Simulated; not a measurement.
# Run report: Mo, geometry relaxation

System: Mo (Im-3m, 1 atom in the cell).
Method: DFT PBEsol, scalar-relativistic, plane waves, PAW, no spin polarisation.

The structure was made by swapping elements on the sites of another compound; it need not be a known phase. It belongs to a series of runs on one base structure; here: Cr -> Mo on all its sites, cell and atoms relaxed. Figures and captions count atoms from 1; the log counts them from 0 in places.

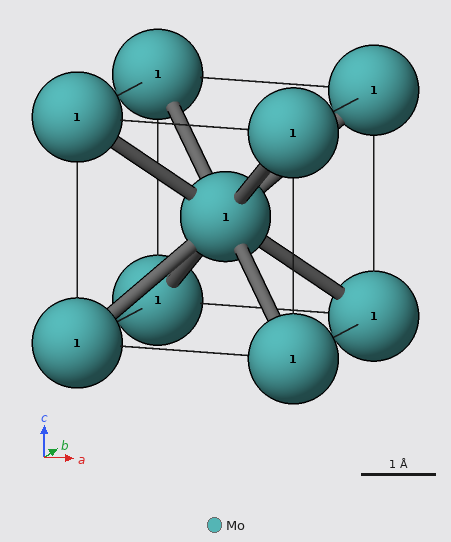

*The structure as given in the input (ball-and-stick view of the cell 2 times as large as that of the calculation, set on its symmetry axes, seen slightly off an axis; atoms are numbered from 1 in the order of the input). An atom can appear more than once, as a periodic image.*

Near neighbours in the periodic cell (some may lie outside the picture): Mo has 8 Mo at 2.71 Å.

## The input
```yaml
crystal:
  lattice:
    - [-1.5634593561, 1.5634593561, 1.5634593561]
    - [1.5634593561, -1.5634593561, 1.5634593561]
    - [1.5634593561, 1.5634593561, -1.5634593561]
  atoms:
    - { symbol: Mo, position: [0.0, 0.0, 0.0] }
basis:
  ecutwfc: 420
kpoints:
  mp_grid: { grid: [18, 18, 18] }
hamiltonian:
  xc: pbesol
scf:
  occupations: { method: gaussian, width: 0.1 }
output:
  forces: true
  stress: true
  eigenvalues: true
relax:
  adjacent_minimum: "off"
  f_tol: 0.01
  max_steps: 60
  cell: { stress_tol: 0.1 }
```

Machine: 1 thread of Arm Neoverse V2, 24 GiB of memory available, shared host.

Launch command:
```bash
dft run input.yaml --threads 1 --pin off --max-ram 2560MiB --backend cpu --events-out ev --progress --plain --runs-dir out
```

## Output
```
Engine: dft, aarch64-unknown-linux-gnu
Pseudopotentials: kind: paw
Pseudopotential: Mo, paw, valence charge 14, recommended cutoff 420 eV (normal), Mo.paw
Functional definition: PBEsol
  exchange = pbesol_x
  correlation = pbesol_c
Crystal: 1 atoms, lattice volume = 15.287 Å³
Basis set: ecut = 420 eV, 321 PW (Γ), exchange–correlation on 40×40×40 points (8 copies of the dense FFT grid, shifted against one another)
Bands: 11, of which v1, the nominal top of the filled ones, is band 7 counted from 1 (6 counted from 0)
Symmetry: 48 space group operations
Space group: Im-3m (ITA 229), of the structure as read, at distance tolerance 2.5e-5 Å
k-points: 195 of 5832
Non-local potential: Mo, projectors of the file, l = 0: 3, l = 1: 2, l = 2: 2, l = 3: 1
PAW form: soft (Blöchl's): semilocal exchange-correlation on the pseudo side does not see the compensation charge
PAW frozen core: Mo, regenerated for the run's functional, and the local potential with it (the file was generated under x = pbe(κ = 0.804, μ = 0.2195149727645171), c = pbe(β = 0.06672455060314922))
PAW one-centre angular grid: Mo, 590 points (default); XC on 64 Gauss nodes
Initial density: superposition of atomic densities (neutral atoms: chi_scale 0, normalization atom), corrected by the library's trained network
Initial wavefunctions: pseudopotential atomic-orbital guess
Functional: x = pbesol(κ = 0.804, μ = 0.12345679012345678), c = pbesol(β = 0.046)
SCF iter   1: F=—  HF=-4897.471169 eV  |F-HF|=—  |Δ(HF+E_count)|=         —  Δρ=6.13e-3  dr2=3.89e-3  ethr=1.77e-3  ⟨swp⟩=5.0  Hψ=12549  notcnv=0
preconditioner: auto → none  [metal: Δε(μ)=0.020 eV  Ē_g=8.541 eV  σ=0.100 eV  W_gap=0.11  n_scr=0 (ndim 8)  ℏωp=23.3 eV  f_vac=0.000  D(μ)=0.47/eV (n_scr^D=0)]
SCF iter   2: F=—  HF=-4897.469817 eV  |F-HF|=—  |Δ(HF+E_count)|=   1.35e-3  Δρ=2.30e-3  dr2=2.15e-4  ethr=2.78e-5  ⟨swp⟩=2.3  Hψ=4635  notcnv=0
SCF iter   3: F=—  HF=-4897.469794 eV  |F-HF|=—  |Δ(HF+E_count)|=   2.27e-5  Δρ=9.01e-4  dr2=3.17e-5  ethr=1.54e-6  ⟨swp⟩=1.0  Hψ=2125  notcnv=0
SCF iter   4: F=—  HF=-4897.469794 eV  |F-HF|=—  |Δ(HF+E_count)|=   2.63e-8  Δρ=4.32e-5  dr2=8.87e-8  ethr=2.27e-7  ⟨swp⟩=1.2  Hψ=2339  notcnv=0
iter 5 did not close the SCF: its close was put off for the readings that it lacked (scf_convergence_deferred on its scf_iter line)
SCF iter   5: F=-4897.469794 eV  HF=-4897.469794 eV  |F-HF|=1.56e-9  |Δ(HF+E_count)|=   6.46e-8  Δρ=4.89e-6  dr2=2.65e-9  ethr=6.33e-10  ⟨swp⟩=2.1  Hψ=3119  notcnv=0
SCF iter   6: F=-4897.469794 eV  HF=-4897.469794 eV  |F-HF|=4.55e-12  |Δ(HF+E_count)|=  6.28e-10  Δρ=8.74e-7  dr2=4.51e-11  ethr=1.90e-11  ⟨swp⟩=2.2  Hψ=6688  notcnv=0
SCF 1 converged in 6 iterations: F = -4897.469794 eV  dr2 = 4.51e-11
  greatest PAW one-centre occupation: 0.999 electrons in one spin orbital (limit 2), on the Mo atom at site 0 (counted from 0), in its partial waves of l = 0
relax step   1: F+E_penalty+E_count = -4897.46979387 eV  Δ(F+E_penalty+E_count) = +0.000e0 eV  max|allowed force component| = 0.000e0 eV/Å  Δτ_max = 0.0000 Å  P = +0.652 GPa  Ω = 15.287 Å³  (6 SCF iters, dr2 threshold 1.00e-7 eV, accepted)
Crystal: 1 atoms, lattice volume = 15.388 Å³
Initial density: handed on by an earlier stage of this run
Initial wavefunctions: those handed on with the density
iter 1 solved again at ethr=8.03e-8 eV; its pass at ethr=3.10e-3 eV (dr2=1.12e-5 eV) is discarded
SCF iter   1: F=—  HF=-4897.469597 eV  |F-HF|=—  |Δ(HF+E_count)|=         —  Δρ=3.96e-4  dr2=8.60e-6  ethr=8.03e-8  ⟨swp⟩=2.0  Hψ=14752  notcnv=0
preconditioner: auto → none  [metal: Δε(μ)=0.006 eV  Ē_g=8.471 eV  σ=0.100 eV  W_gap=0.03  n_scr=0 (ndim 8)  ℏωp=23.2 eV  f_vac=0.000  D(μ)=0.48/eV (n_scr^D=0)]
SCF iter   2: F=—  HF=-4897.469600 eV  |F-HF|=—  |Δ(HF+E_count)|=   2.86e-6  Δρ=1.98e-4  dr2=1.92e-6  ethr=6.14e-8  ⟨swp⟩=1.0  Hψ=2145  notcnv=0
SCF iter   3: F=—  HF=-4897.469601 eV  |F-HF|=—  |Δ(HF+E_count)|=   1.16e-6  Δρ=2.78e-5  dr2=1.11e-7  ethr=1.37e-8  ⟨swp⟩=2.0  Hψ=3064  notcnv=0
SCF iter   4: F=-4897.469601 eV  HF=-4897.469601 eV  |F-HF|=2.10e-10  |Δ(HF+E_count)|=   4.46e-8  Δρ=5.66e-6  dr2=1.37e-9  ethr=7.14e-10  ⟨swp⟩=4.0  Hψ=6684  notcnv=0
SCF 2 converged in 4 iterations: F = -4897.469601 eV  dr2 = 1.37e-9
relax step   2: F+E_penalty+E_count = -4897.46960095 eV  Δ(F+E_penalty+E_count) = +1.929e-4 eV  max|allowed force component| = 0.000e0 eV/Å  Δτ_max = 0.0000 Å  P = -1.195 GPa  Ω = 15.388 Å³  energy of the carried Pulay correction = -1.814e-5 eV  (4 SCF iters, dr2 threshold 1.00e-7 eV, rejected (line search))
Crystal: 1 atoms, lattice volume = 15.322 Å³
iter 1 solved again at ethr=3.39e-8 eV; its pass at ethr=3.10e-3 eV (dr2=4.74e-6 eV) is discarded
SCF iter   1: F=—  HF=-4897.469857 eV  |F-HF|=—  |Δ(HF+E_count)|=         —  Δρ=2.56e-4  dr2=3.60e-6  ethr=3.39e-8  ⟨swp⟩=2.0  Hψ=14745  notcnv=0
preconditioner: auto → none  [metal: Δε(μ)=0.055 eV  Ē_g=8.505 eV  σ=0.100 eV  W_gap=0.28  n_scr=0 (ndim 8)  ℏωp=23.2 eV  f_vac=0.000  D(μ)=0.47/eV (n_scr^D=0)]
SCF iter   2: F=—  HF=-4897.469859 eV  |F-HF|=—  |Δ(HF+E_count)|=   1.63e-6  Δρ=1.27e-4  dr2=8.01e-7  ethr=2.57e-8  ⟨swp⟩=1.0  Hψ=2145  notcnv=0
SCF iter   3: F=—  HF=-4897.469859 eV  |F-HF|=—  |Δ(HF+E_count)|=   1.74e-7  Δρ=1.75e-5  dr2=4.36e-8  ethr=5.72e-9  ⟨swp⟩=2.0  Hψ=2991  notcnv=0
SCF iter   4: F=—  HF=-4897.469859 eV  |F-HF|=—  |Δ(HF+E_count)|=   1.76e-8  Δρ=3.66e-6  dr2=5.45e-10  ethr=3.12e-10  ⟨swp⟩=2.1  Hψ=3325  notcnv=0
SCF iter   5: F=—  HF=-4897.469859 eV  |F-HF|=—  |Δ(HF+E_count)|=  1.13e-10  Δρ=8.66e-7  dr2=9.83e-11  ethr=1.00e-12  ⟨swp⟩=4.8  Hψ=7377  notcnv=0
SCF iter   6: F=-4897.469859 eV  HF=-4897.469859 eV  |F-HF|=2.73e-12  |Δ(HF+E_count)|=  4.27e-11  Δρ=1.27e-7  dr2=2.15e-12  ethr=1.00e-12  ⟨swp⟩=4.0  Hψ=6829  notcnv=0
SCF 3 converged in 6 iterations: F = -4897.469859 eV  dr2 = 2.15e-12
relax step   3: F+E_penalty+E_count = -4897.46985918 eV  Δ(F+E_penalty+E_count) = -6.531e-5 eV  max|allowed force component| = 0.000e0 eV/Å  Δτ_max = 0.0000 Å  P = -0.005 GPa  Ω = 15.322 Å³  energy of the carried Pulay correction = -6.388e-6 eV  (6 SCF iters, accepted)
Initial wavefunctions: pseudopotential atomic-orbital guess (no wavefunctions were taken with the density)
iter 1 solved again at ethr=2.71e-8 eV; its pass at ethr=3.10e-3 eV (dr2=3.79e-6 eV) is discarded
SCF iter   1: F=—  HF=-4897.469868 eV  |F-HF|=—  |Δ(HF+E_count)|=         —  Δρ=5.85e-6  dr2=7.35e-10  ethr=2.71e-8  ⟨swp⟩=3.2  Hψ=18860  notcnv=0
SCF iter   2: F=—  HF=-4897.469868 eV  |F-HF|=—  |Δ(HF+E_count)|=   1.44e-8  Δρ=2.59e-6  dr2=1.22e-10  ethr=5.25e-12  ⟨swp⟩=2.2  Hψ=3537  notcnv=0
SCF iter   3: F=-4897.469868 eV  HF=-4897.469868 eV  |F-HF|=1.82e-12  |Δ(HF+E_count)|=  7.55e-11  Δρ=4.82e-7  dr2=9.06e-12  ethr=1.00e-12  ⟨swp⟩=4.8  Hψ=8406  notcnv=0
SCF 4 converged in 3 iterations: F = -4897.469868 eV  dr2 = 9.06e-12
relax step   4: F+E_penalty+E_count = -4897.46986837 eV  Δ(F+E_penalty+E_count) = -9.186e-6 eV  max|allowed force component| = 0.000e0 eV/Å  Δτ_max = 0.0000 Å  P = -0.005 GPa  Ω = 15.322 Å³  stress off target by 5.20e-3 GPa  SCF on the basis re-selected at this cell (its energy is not comparable with the rows above)  (3 SCF iters)
```

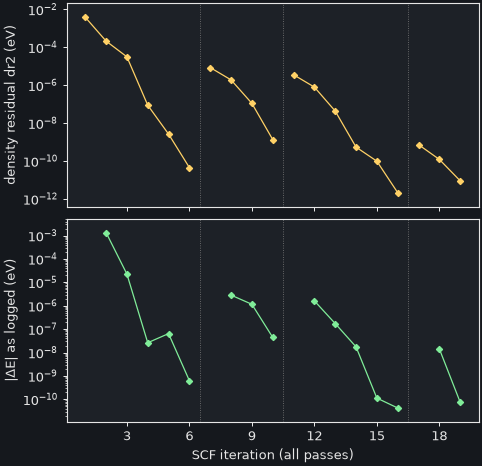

*Convergence of the self-consistent field: density residual dr2 and size of the energy change against the SCF iteration. The dotted lines part the SCF passes of the relaxation: geometry steps, rejected trials and re-solves on a re-selected basis.*

The passes take 6, 4, 6 and 3 iterations.

```
basis re-selected at this cell: Δ(F+E_penalty+E_count) = -9.186e-6 eV, ΔP = -0.001 GPa vs the last step (what re-selecting the basis moved, of the pressure what is left beyond the Pulay correction that the steps carried, after the strain that the cell walked since its last selection, with what the two solves' SCF thresholds leave and, on support functions, any second-order correction that the steps lacked; it is no measure of the basis error at this ecutwfc). This SCF's stress stands 5.20e-3 GPa from its target on what of the cell is left free (relax.cell.stress_tol is 1.00e-1 GPa) and its largest allowed force component is 0.00e0 eV/Å (relax.f_tol is 1.00e-2 eV/Å): within both
SCF converged after 3 iterations
Free energy (F): -4897.469868 eV
Harris-Foulkes:  -4897.469868 eV  (|F-HF|=1.82e-12)
Internal energy: -4897.467531 eV  (E = F + TS)
E sigma→0 (E₀):  -4897.468700 eV
Entropy (-TS):   -0.002337 eV (-2.337 meV/atom)
Fermi energy:    21.485161 eV
--- Per-component energies (eV) ---
  E_band       = -49.687542
  E_kinetic    = 441.627473
  E_local      = -770.619102  (includes V_loc(G=0)·N_el)
  E_nonlocal   = 144.563815
  E_hartree    = 254.409357
  E_xc         = -182.721358
  E_vxc        = -228.892693  (∫ρ·V_xc dr)
  E_paw        = -3143.837789  (= ΣΔE_a)
  E_vpaw       = -145.185864  (= ΣTr[D̂ρ^β])
  E_aug_tail   = 0.000041  (compensation charges beyond the density's cutoff)
  E_ewald      = -1641.099267
  E_core_change = 0.209299  (= ΣΔE_core)
  E_smearing   = -0.002337  (= −TS)
  E_closure    = 0.000000  (closes the sum)
  Σ components = -4897.469868   (vs F -4897.469868, Δ=0.00e0)
--- Forces (eV/Å), atoms counted from 1 ---
  atom   1  Mo    -0.00000000    -0.00000000    -0.00000000
  max |Σ_I F_I| component: 2.96e-31 eV/Å
--- Stress (GPa, compression-positive) ---
       -0.005197      -0.000000      -0.000000
       -0.000000      -0.005197      -0.000000
        0.000000      -0.000000      -0.005197
  P = ⅓ Tr σ = -0.0052 GPa (-0.052 kbar)
--- Band table (eV; the first three rows and the last of 195) ---
  k-point 0: bands = ["-39.7362", "-12.9682", "-12.9682", "-12.9682", "14.1272", "20.0598", "20.0598", "20.0598", "23.1453", "23.1453", "36.1564"]
  k-point 1: bands = ["-39.7277", "-13.0169", "-12.9831", "-12.9685", "14.2677", "19.9796", "20.0471", "20.1922", "23.0245", "23.1472", "36.2635"]
  k-point 2: bands = ["-39.7032", "-13.1559", "-13.0259", "-12.9697", "14.6680", "19.7568", "19.9904", "20.5839", "22.7597", "23.1584", "36.5232"]
  k-point 194: bands = ["-39.2458", "-13.9991", "-13.9991", "-13.9991", "15.8463", "15.8463", "25.5847", "25.5847", "25.5847", "30.6272", "30.6272"]
--- Relaxed structure (3 steps of the walk, 2 accepted, 1 SCFs on fresh bases) ---
  F+E_penalty+E_count = -4897.46986837 eV   max|allowed force component| = 0.000e0 eV/Å   (the final SCF, on the basis selected at the relaxed cell)
  cell:  # Å, volume = 15.3225 Å³
    - [-1.5646706777300299, 1.5646706777300299, 1.5646706777300299]
    - [1.5646706777300299, -1.5646706777300299, 1.5646706777300299]
    - [1.5646706777300299, 1.5646706777300299, -1.5646706777300299]
  atoms:
    - { symbol: Mo, position: [0.0, 0.0, 0.0] }
```

## Trajectory as extended XYZ (Å, eV, eV/Å), 4 frames, from step=1 to step=4
```
1
Lattice="-1.5635 1.5635 1.5635 1.5635 -1.5635 1.5635 1.5635 1.5635 -1.5635" Properties=species:S:1:pos:R:3:forces:R:3 step=1 energy=-4897.46979 pressure_GPa=0.65
Mo    0.0000    0.0000    0.0000    0.0000   0.0000   0.0000
1
Lattice="-1.5669 1.5669 1.5669 1.5669 -1.5669 1.5669 1.5669 1.5669 -1.5669" Properties=species:S:1:pos:R:3:forces:R:3 step=2 energy=-4897.46960 pressure_GPa=-1.20 accepted=F
Mo    0.0000    0.0000    0.0000    0.0000   0.0000   0.0000
1
Lattice="-1.5647 1.5647 1.5647 1.5647 -1.5647 1.5647 1.5647 1.5647 -1.5647" Properties=species:S:1:pos:R:3:forces:R:3 step=3 energy=-4897.46986 pressure_GPa=-0.00
Mo    0.0000    0.0000    0.0000    0.0000   0.0000   0.0000
1
Lattice="-1.5647 1.5647 1.5647 1.5647 -1.5647 1.5647 1.5647 1.5647 -1.5647" Properties=species:S:1:pos:R:3:forces:R:3 step=4 energy=-4897.46987 pressure_GPa=-0.01
Mo    0.0000    0.0000    0.0000    0.0000   0.0000   0.0000
```

## Key numbers

```json
{"quantity": "outcome", "value": "converged"}
{"quantity": "space group (tolerance 0.01 Å)", "value": "Im-3m (229)"}
{"quantity": "electrons treated", "value": "14"}
{"quantity": "free energy", "value": "−4897.4699 eV"}
{"quantity": "Fermi energy", "value": "21.485 eV"}
{"quantity": "gap on the k-point mesh", "value": "none (metallic)"}
{"quantity": "pressure", "value": "−0.01 GPa"}
{"quantity": "final volume", "value": "15.32 Å³"}
{"quantity": "largest force (length of the vector) at the end", "value": "under 0.001 eV/Å"}
{"quantity": "final cell", "value": "a = 2.710 Å, b = 2.710 Å, c = 2.710 Å, α = 109.47°, β = 109.47°, γ = 109.47°"}
{"quantity": "wall time", "value": "6.8 s"}
{"quantity": "peak memory", "value": "0.31 GiB"}
```
